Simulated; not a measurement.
## BiSbPd₂ (space group P-6m2, No. 187): the states at the Fermi level

```
Sb Bi Pd
1.0
     4.19009    0.00000    0.00000
    -2.09504    3.62872    0.00000
     0.00000    0.00000    5.69250
Sb Bi Pd
1 1 2
Direct
  0.66667 0.33333 0.00000
  0.00000 0.00000 0.50000
  0.33333 0.66667 0.75651
  0.33333 0.66667 0.24349
```

All numbers here come from DFT r2SCAN, scalar-relativistic, plane waves, PAW; levels and slopes on a dense k mesh at the converged density. No spin polarisation. Mesh 30×30×20, interpolated with the band slopes. Unrelaxed database geometry. The cell comes from a database of computed structures, not from a measurement.

## 1. The sheets

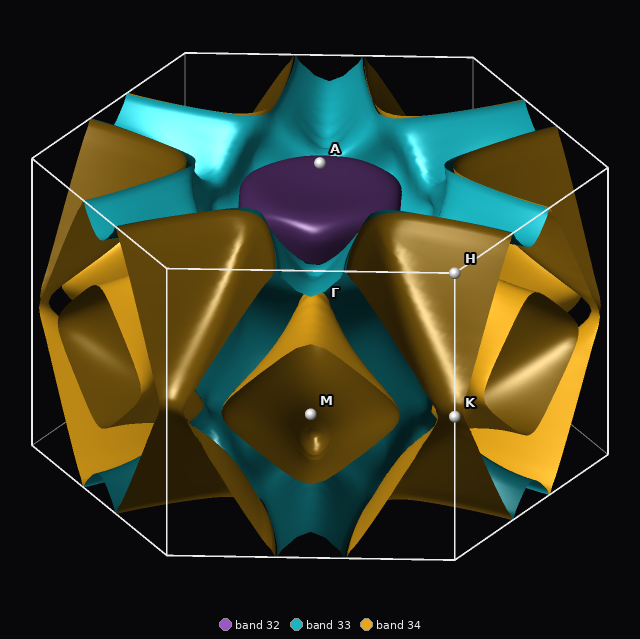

Fermi surface of this crystal. Each colour is one band. The brighter face of a sheet looks towards empty states.

What does each sheet look like, and where are the electron and hole pockets?

Answer. Three bands cross the Fermi level; this is a three-dimensional metal.

Band 32: one hole pocket centred at Γ (5.2 % of the zone).
Band 33: an open hole network that joins neighbouring zones in all directions (24 % of the zone).
Band 34: three electron pockets centred at M (each 3.5 % of the zone) and two open electron tubes parallel to Γ–A.
A pocket cut by a face of the zone is counted once with the part on the opposite face.

What does the calculation give for N(E_F) and the Drude plasma frequency?

Answer. The density of states at the Fermi level is 1.7 states/eV per primitive cell. The intraband plasma frequencies along the cartesian axes x, y and z of the cell as given are 6.8, 6.8 and 6.1 eV.

## 2. Speeds

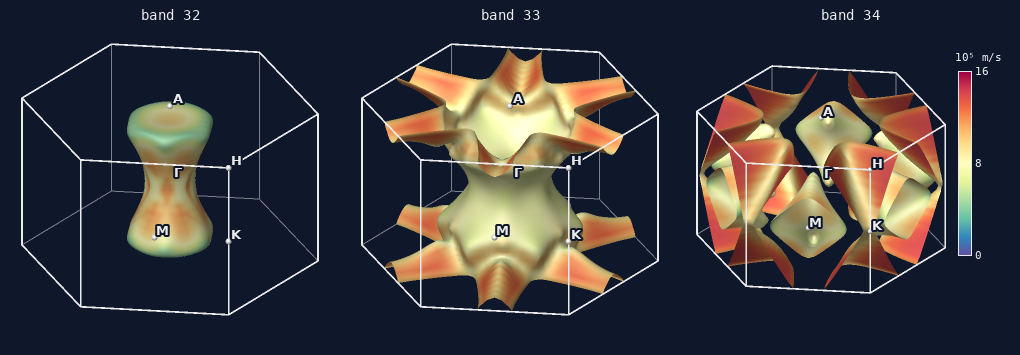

Fermi surface of this crystal, coloured by the Fermi speed.

Give the range and mean of the Fermi speed for each band.

Answer. Band 32: 4.3 to 11 × 10⁵ m/s over most of the sheet, 7.1 × 10⁵ m/s on average over states. Band 33: 6.8 to 13 × 10⁵ m/s over most of the sheet, 9.1 × 10⁵ m/s on average over states. Band 34: 6.7 to 14 × 10⁵ m/s over most of the sheet, 9.7 × 10⁵ m/s on average over states.

Which of these bands adds most to the density of states at the Fermi level?

Answer. Band 34, with 0.89 of 1.7 states/eV per cell.

## 3. Cuts and bands

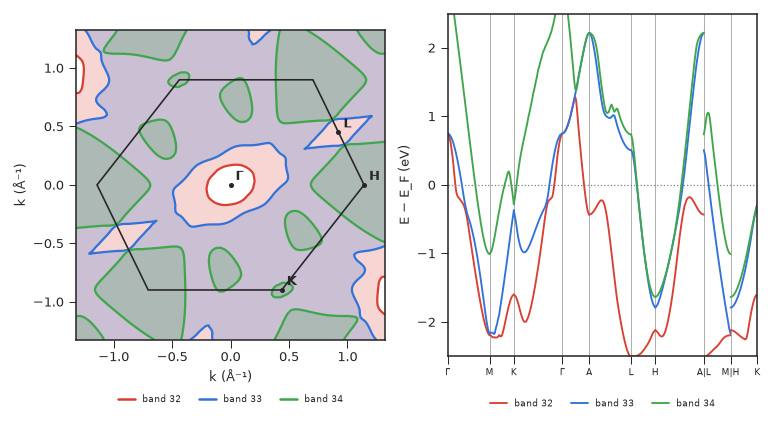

This crystal: cut through the Fermi surface in the plane through Γ, H and L, filled states shaded, and the bands that cross the Fermi level.

For each band, read its level at the labelled points (eV from the Fermi level).

Answer.
```
   band      Γ      A      K      H      M      L
band 32  +0.75  −0.43  −1.60  −2.12  −2.19  below
band 33  +0.75  +2.22  −0.37  −1.79  −2.17  +0.51
band 34  above  +2.22  −0.28  −1.64  −1.01  +0.73
```

Negative values are filled states; "above" and "below" lie outside the plotted window.

## 4. Quantum oscillations

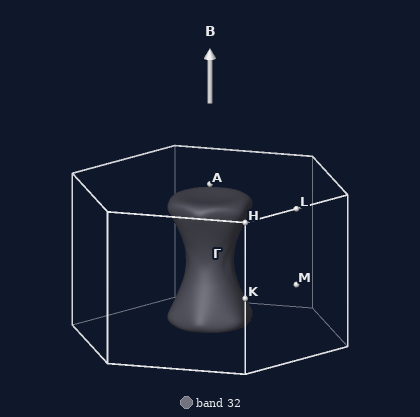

A band of this crystal with a closed pocket at the Fermi level (other bands may have more); the arrow B points along [001]. One band is drawn. The brighter face of a sheet looks towards empty states. Conventional cell: a = 4.19 Å, b = 4.19 Å, c = 5.69 Å, α = 90.00°, β = 90.00°, γ = 120.00°.

Estimate the largest cross-section normal to [001], and the quantum-oscillation frequency for a field along [001], of the pocket of band 32 at Γ.

Answer. The hole pocket of band 32 at Γ: about 0.26 Å⁻², so F = ħA/2πe ≈ 2.7 kT; it holds 0.10 holes per cell.

Spin-orbit coupling is left out; with Sb, Bi and Pd it can split, shift or remove sheets. Necks and pockets thinner than about two mesh steps aren't resolved, so separate pockets may in truth be joined.

The run (self-consistency and the dense mesh) took 20 min on 1 thread of Arm Neoverse N1, on a shared host, peak memory 2 GiB.
